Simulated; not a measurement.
Geometry relaxation, with input and output: WCS$_{2}$ (part 1 of 3)

The run: geometry relaxation of WCS$_{2}$ (slab, 4 atoms in the cell). Method and program: DFT PBE+D3(BJ), scalar-relativistic, plane waves, PAW, PAW set soft_1, spin-polarised.

The structure derives from an entry of the Crystallography Open Database. The input holds or restrains some coordinates. Forces given for the steps count only the free coordinates.

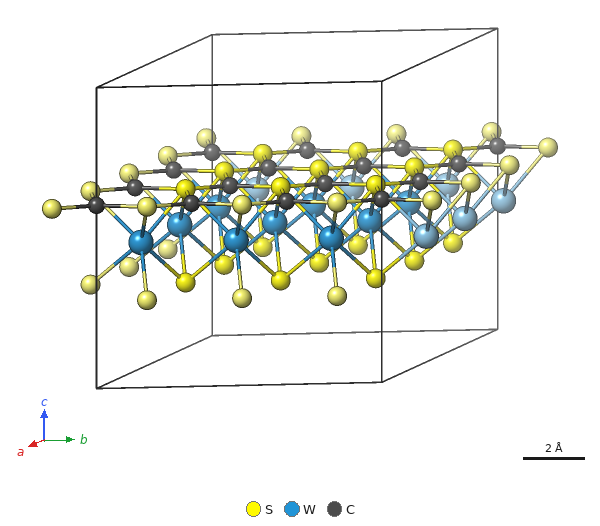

Figure 1. The structure as given in the input (ball-and-stick view of the 3 × 3 repeat of the cell, with the vacuum cut short, seen slightly off an axis; neighbours outside the cell are drawn fainter). An atom can appear more than once, as a periodic image.

Summary

| quantity | value |
| --- | --- |
| outcome | converged under the restraints of the input |
| electrons treated | 30 |
| free energy | −12437.7889 eV |
| work function, top face | 4.51 eV |
| work function, bottom face | 4.75 eV |
| Fermi energy | 1.624 eV |
| gap on the k-point mesh | none (metallic) |
| net moment of the cell | 0.00 μB |
| integrated absolute moment | 0.00 μB |
| final volume | 161.25 Å³ |
| work function (upper face) | 4.51 eV |
| largest force (length of the vector) at the end, held atoms and coordinates included | 1.885 eV/Å |
| hardware | 1 thread of Intel Xeon (Sapphire Rapids), 64 GiB of memory available, shared host |
| wall time | 81 s |
| peak memory | 0.47 GiB |

Remarks

The program warns: some starting moments were not kept. Spin–orbit coupling is left out, which matters for W.

Input file
```yaml
crystal:
  lattice:
    - [3.1595456682, 0.0, 0.0]
    - [-1.5797728341, 2.7362468131, 0.0]
    - [0.0, 0.0, 18.6521287165]
  atoms:
    - { symbol: S, position: [0.3333333333, 0.6666666667, 0.2144527341] }
    - { symbol: W, position: [0.6666666667, 0.3333333333, 0.2989505578] }
    - { symbol: S, position: [0.3333333333, 0.6666666667, 0.3834483895] }
    - { symbol: C, position: [1.0, 1.0, 0.3776054803], spin: 2.0 }
basis:
  ecutwfc: 420
kpoints:
  mp_grid: { grid: [9, 9, 1] }
hamiltonian:
  xc: pbe
  pseudopotentials: { kind: paw, paw: { folder: soft_1 } }
  dispersion: d3bj
scf:
  occupations: { method: gaussian, width: 0.05 }
output:
  forces: true
  eigenvalues: true
  populations: true
magnetization:
  spin_polarized: true
relax:
  adjacent_minimum: "off"
  f_tol: 0.025
  max_steps: 16
  constraints: [{ sites: [0, 1, 2] }, { sites: [3], fix: xy }]
efield:
  axis: 3
  dipole_correction: true
  ramp_width: 0.04
```

Launched with:
```bash
dft run input.yaml --threads 1 --pin off --max-ram 3072MiB --backend cpu --events-out ev --progress --plain --runs-dir out
```

Output
```
Engine: dft, x86_64-unknown-linux-gnu
Pseudopotentials: kind: paw
Pseudopotential: S, paw, valence charge 6, recommended cutoff 420 eV (normal), [file]
Pseudopotential: W, paw, valence charge 14, recommended cutoff 420 eV (normal), [file]
Pseudopotential: C, paw, valence charge 4, recommended cutoff 420 eV (normal), [file]
Functional definition: PBE
  parameter kappa = 0.804
  parameter beta = 0.06672455060314922
  exchange = pbe_x(kappa = kappa, mu = beta*pi^2/3)
  correlation = pbe_c(beta = beta)
Crystal: 4 atoms, lattice volume = 161.253 Å³
Basis set: ecut = 420 eV, 3135 PW (Γ), exchange–correlation on 48×48×250 points (8 copies of the dense FFT grid, shifted against one another)
Bands: 20, of which v1, the nominal top of the filled ones, is band 15 counted from 1 (14 counted from 0)
Symmetry: 6 space group operations
k-points: 12 of 81 (time reversal used)
Non-local potential: S, projectors of the file, l = 0: 2, l = 1: 2, l = 2: 1
Non-local potential: W, projectors of the file, l = 0: 3, l = 1: 2, l = 2: 2, l = 3: 1
Non-local potential: C, projectors of the file, l = 0: 2, l = 1: 2, l = 2: 1
PAW form: soft (Blöchl's): semilocal exchange-correlation on the pseudo side does not see the compensation charge
PAW one-centre angular grid: S, 110 points (default); XC on 64 Gauss nodes
PAW one-centre angular grid: W, 590 points (default); XC on 64 Gauss nodes
PAW one-centre angular grid: C, 110 points (default); XC on 64 Gauss nodes
Initial density: superposition of atomic densities (neutral atoms: chi_scale 0, normalization atom)
Starting moments: Σ|m| = 2 μB on 1 of 4 sites
Initial wavefunctions: pseudopotential atomic-orbital guess
Functional: x = pbe(κ = 0.804, μ = 0.2195149727645171), c = pbe(β = 0.06672455060314922)
SCF iter   1: F=—  HF=-12433.749920 eV  |F-HF|=—  |Δ(HF+E_count)|=         —  Δρ=2.95e-2 (↑2.03e-2 ↓2.95e-2)  dr2=2.31e0  dr2_m=6.77e-1  M=0.515 μB ∫|m|=0.530 μB  β_m=0.40  ethr=3.10e-3  p=0.000 e·Å  D=2.00e-7 V/Å  ΔV_dip=-0.00 eV  dr2_dipole=2.51e-1  V_vac-E_F(+/−)=5.41/5.41 eV  ⟨swp⟩=11.3  Hψ=3905  notcnv=0
Mixer restart at iter 1: flushing history
efield: sawtooth ramp at fractional position 0.7790 (placed from the atoms, in the widest stretch of the axis that holds none; the zero of the levels goes with the place), width 0.0400; the density the first Hamiltonian is built on has a dipole p = 0.000 e·Å; the dipole correction subtracts the counter field D = 2.00e-7 V/Å, which shifts the + side's vacuum level by -0.00 eV against the − side's; the planar-averaged density in the ramp window peaks in size at 3.2e-7 e/Å³
preconditioner: auto → LDOS  [metal: Δε(μ)=0.032 eV  Ē_g=10.395 eV  σ=0.050 eV  W_gap=0.35  n_scr=12 (ndim 8)  ℏωp=13.7 eV  f_vac=0.630  D(μ)=2.46/eV (n_scr^D=8)]
spin=Collinear: LDOS preconditioning applied to the charge; magnetization (m = ρ↑ − ρ↓) channel mixes plain (no charge-response kernel on spin).
SCF iter   2: F=—  HF=-12435.597023 eV  |F-HF|=—  |Δ(HF+E_count)|=    1.85e0  Δρ=1.83e-2 (↑1.54e-2 ↓1.83e-2)  dr2=8.29e-1  dr2_m=3.22e-1  M=0.432 μB ∫|m|=0.443 μB  β_m=0.56  ethr=3.10e-3  p=0.027 e·Å  D=2.99e-2 V/Å  ΔV_dip=-0.56 eV  dr2_dipole=1.25e-1  V_vac-E_F(+/−)=4.59/5.15 eV  ⟨swp⟩=3.0  Hψ=1010  notcnv=0  defer=16  κ⁻¹=1.0e0(r=1)
preconditioner: auto → none  [insulator: Δε(μ)=0.067 eV  Ē_g=10.269 eV  σ=0.050 eV  W_gap=0.66  n_scr=12 (ndim 8)  ℏωp=13.7 eV  f_vac=0.632  D(μ)=2.35/eV (n_scr^D=8)  ε∞_Penn≈2.8]
density mixer auto → broyden: gapped, with few screened modes (density of states about μ 1.08 of a free-electron gas's, 12 screened modes)
SCF iter   3: F=—  HF=-12437.272609 eV  |F-HF|=—  |Δ(HF+E_count)|=    1.68e0  Δρ=8.12e-3 (↑5.79e-3 ↓8.12e-3)  dr2=1.76e0  dr2_m=3.06e-2  M=0.216 μB ∫|m|=0.224 μB  β_m=0.52  ethr=2.76e-3  p=0.132 e·Å  D=1.48e-1 V/Å  ΔV_dip=-2.76 eV  dr2_dipole=5.07e-1  V_vac-E_F(+/−)=3.06/5.82 eV  ⟨swp⟩=4.5  Hψ=1136  notcnv=0  defer=16  κ⁻¹=7.9e-2(r=2)
SCF iter   4: F=—  HF=-12437.196079 eV  |F-HF|=—  |Δ(HF+E_count)|=   7.65e-2  Δρ=6.02e-3 (↑6.02e-3 ↓5.33e-3)  dr2=4.99e-2  dr2_m=3.13e-2  M=0.237 μB ∫|m|=0.242 μB  β_m=1.00  ethr=2.76e-3  p=0.055 e·Å  D=6.18e-2 V/Å  ΔV_dip=-1.15 eV  dr2_dipole=2.64e-3  V_vac-E_F(+/−)=3.76/4.92 eV  ⟨swp⟩=3.2  Hψ=928  notcnv=0  defer=16  κ⁻¹=3.8e-3(r=3)
SCF iter   5: F=—  HF=-12437.525674 eV  |F-HF|=—  |Δ(HF+E_count)|=         —  Δρ=2.27e-3 (↑2.08e-3 ↓2.27e-3)  dr2=1.44e-2  dr2_m=3.75e-3  M=0.016 μB ∫|m|=0.056 μB  β_m=0.30  ethr=1.66e-4  p=0.056 e·Å  D=6.34e-2 V/Å  ΔV_dip=-1.18 eV  dr2_dipole=4.60e-5  V_vac-E_F(+/−)=3.60/4.78 eV  ⟨swp⟩=3.3  Hψ=1008  notcnv=0  defer=16  κ⁻¹=3.8e-3(r=3)
SCF iter   6: F=—  HF=-12437.538227 eV  |F-HF|=—  |Δ(HF+E_count)|=   1.26e-2  Δρ=1.06e-3 (↑1.06e-3 ↓1.02e-3)  dr2=4.92e-3  dr2_m=5.51e-4  M=0.009 μB ∫|m|=0.055 μB  β_m=0.38  ethr=4.81e-5  p=0.057 e·Å  D=6.36e-2 V/Å  ΔV_dip=-1.19 eV  dr2_dipole=2.15e-7  V_vac-E_F(+/−)=3.63/4.82 eV  ⟨swp⟩=2.5  Hψ=843  notcnv=0  defer=16  κ⁻¹=1.2e-3(r=4)
SCF iter   7: F=—  HF=-12437.537243 eV  |F-HF|=—  |Δ(HF+E_count)|=   9.84e-4  Δρ=9.31e-4 (↑9.31e-4 ↓6.44e-4)  dr2=2.58e-3  dr2_m=3.15e-4  M=0.011 μB ∫|m|=0.045 μB  β_m=0.35  ethr=1.64e-5  p=0.057 e·Å  D=6.43e-2 V/Å  ΔV_dip=-1.20 eV  dr2_dipole=6.64e-5  V_vac-E_F(+/−)=3.57/4.77 eV  ⟨swp⟩=2.0  Hψ=661  notcnv=0  defer=16  κ⁻¹=1.7e-4(r=5)
SCF iter   8: F=—  HF=-12437.538235 eV  |F-HF|=—  |Δ(HF+E_count)|=   9.92e-4  Δρ=4.65e-4 (↑4.65e-4 ↓3.56e-4)  dr2=2.23e-4  dr2_m=1.68e-4  M=0.009 μB ∫|m|=0.029 μB  β_m=0.55  ethr=8.61e-6  p=0.056 e·Å  D=6.33e-2 V/Å  ΔV_dip=-1.18 eV  dr2_dipole=1.47e-5  V_vac-E_F(+/−)=3.59/4.77 eV  ⟨swp⟩=2.2  Hψ=767  notcnv=0  defer=16  κ⁻¹=1.2e-5(r=6)
SCF iter   9: F=—  HF=-12437.539039 eV  |F-HF|=—  |Δ(HF+E_count)|=   8.04e-4  Δρ=1.52e-4 (↑1.52e-4 ↓1.35e-4)  dr2=2.08e-5  dr2_m=2.56e-5  M=0.007 μB ∫|m|=0.012 μB  β_m=1.00  ethr=7.43e-7  p=0.055 e·Å  D=6.20e-2 V/Å  ΔV_dip=-1.16 eV  dr2_dipole=5.12e-8  V_vac-E_F(+/−)=3.59/4.75 eV  ⟨swp⟩=3.4  Hψ=1105  notcnv=0  defer=16  κ⁻¹=1.0e-6(r=7)
SCF iter  10: F=—  HF=-12437.539139 eV  |F-HF|=—  |Δ(HF+E_count)|=   1.01e-4  Δρ=5.81e-5 (↑4.11e-5 ↓5.81e-5)  dr2=6.47e-6  dr2_m=2.97e-6  M=0.004 μB ∫|m|=0.004 μB  β_m=0.69  ethr=6.93e-8  p=0.055 e·Å  D=6.20e-2 V/Å  ΔV_dip=-1.16 eV  dr2_dipole=7.59e-7  V_vac-E_F(+/−)=3.60/4.75 eV  ⟨swp⟩=2.6  Hψ=961  notcnv=0  defer=16  κ⁻¹=2.8e-7(r=8)
SCF iter  11: F=—  HF=-12437.539149 eV  |F-HF|=—  |Δ(HF+E_count)|=   9.50e-6  Δρ=1.95e-5 (↑1.56e-5 ↓1.95e-5)  dr2=3.43e-7  dr2_m=3.72e-7  M=0.002 μB ∫|m|=0.002 μB  β_m=1.00  ethr=2.16e-8  p=0.055 e·Å  D=6.19e-2 V/Å  ΔV_dip=-1.16 eV  dr2_dipole=9.39e-9  V_vac-E_F(+/−)=3.60/4.75 eV  ⟨swp⟩=2.9  Hψ=915  notcnv=0  defer=16  κ⁻¹=8.5e-8(r=8)
SCF iter  12: F=—  HF=-12437.539142 eV  |F-HF|=—  |Δ(HF+E_count)|=   6.80e-6  Δρ=8.43e-6 (↑6.61e-6 ↓8.43e-6)  dr2=7.68e-8  dr2_m=5.65e-8  M=0.001 μB ∫|m|=0.001 μB  β_m=0.81  ethr=1.14e-9  p=0.055 e·Å  D=6.20e-2 V/Å  ΔV_dip=-1.16 eV  dr2_dipole=9.33e-10  V_vac-E_F(+/−)=3.60/4.75 eV  ⟨swp⟩=2.9  Hψ=1007  notcnv=0  defer=16  κ⁻¹=3.2e-8(r=8)
SCF iter  13: F=—  HF=-12437.539140 eV  |F-HF|=—  |Δ(HF+E_count)|=   1.78e-6  Δρ=2.13e-6 (↑2.13e-6 ↓2.10e-6)  dr2=9.08e-9  dr2_m=4.17e-9  M=0.000 μB ∫|m|=0.000 μB  β_m=0.59  ethr=2.56e-10  p=0.055 e·Å  D=6.20e-2 V/Å  ΔV_dip=-1.16 eV  dr2_dipole=3.33e-10  V_vac-E_F(+/−)=3.60/4.75 eV  ⟨swp⟩=2.9  Hψ=1038  notcnv=0  defer=16  κ⁻¹=1.7e-6(r=8)
SCF iter  14: F=-12437.539140 eV  HF=-12437.539140 eV  |F-HF|=4.01e-8  |Δ(HF+E_count)|=   8.60e-9  Δρ=1.32e-6 (↑1.32e-6 ↓1.12e-6)  dr2=1.88e-9  dr2_m=1.42e-9  M=0.000 μB ∫|m|=0.000 μB  ethr=3.03e-11  p=0.055 e·Å  D=6.20e-2 V/Å  ΔV_dip=-1.16 eV  dr2_dipole=5.51e-13  V_vac-E_F(+/−)=3.60/4.75 eV  ⟨swp⟩=8.0  Hψ=2301  notcnv=0
WARN: the starting moments were not kept: the SCF closed with an absolute magnetisation of 9.1e-5 μB, where they sum to 2 μB in size (1 site). That is at most 0.1 of that sum. Measured as dr2_m measures the in/out step, that magnetisation stands 1.8e-9 eV from none, at or under the dr2_threshold of 1.6e-5 eV: it is no larger than a step whose dr2_m would equal this threshold. The system may hold no moment; this SCF shows only that its start led to no more than that. To try another start: raise the starting moments (crystal.atoms[].spin, magnetization.per_species, magnetization.initial_magnetization, or on a non-collinear deck that types none of these the spinor_matrix: blocks that start its atoms; where the total moment is fixed, keep their sum and leave initial_magnetization as it is; typed ones take the place of any that the run laid by itself, positive ones on a crystal's lanthanoids without a Hubbard term where scf.initial_density.shell_occupations: [] is typed) or, if the notice of its spin-set hold's release reads "site moments contracting" or "site moments show no strong build", lengthen the hold (scf.mixing.spin_hold: { on: { confirm: 4 } }). Each may lead to a state that holds a moment. A second SCF, from the converged charge density, with the starting moments and any scf.initial_density.shell_occupations laid on it anew, would have followed, and was not run: the deck does not ask for one (magnetization.retry_lost_moments is false, the default). To let it run, set magnetization.retry_lost_moments: true and run the deck again, where that key's refused combinations let it; where memory then withholds it, that run's warning says so.
SCF 1 converged in 14 iterations: F = -12437.539140 eV  dr2 = 1.88e-9
  greatest PAW one-centre occupation: 0.999 electrons in one spin orbital (limit 2), on the W atom at site 1 (counted from 0), in its partial waves of l = 0
relax step   1: F+E_penalty+E_count = -12437.53914044 eV  Δ(F+E_penalty+E_count) = +0.000e0 eV  max|allowed force component| = 5.099e-1 eV/Å  Δτ_max = 0.0000 Å  (14 SCF iters, dr2 threshold 1.56e-5 eV, accepted)
Initial density: handed on by an earlier stage of this run
Starting moments: Σ|m| = 2 μB on 1 of 4 sites; this step starts from the density that it was given
Initial wavefunctions: those handed on with the density
iter 1 solved again at ethr=2.47e-5 eV; its pass at ethr=3.10e-3 eV (dr2=7.42e-3 eV) is discarded
```
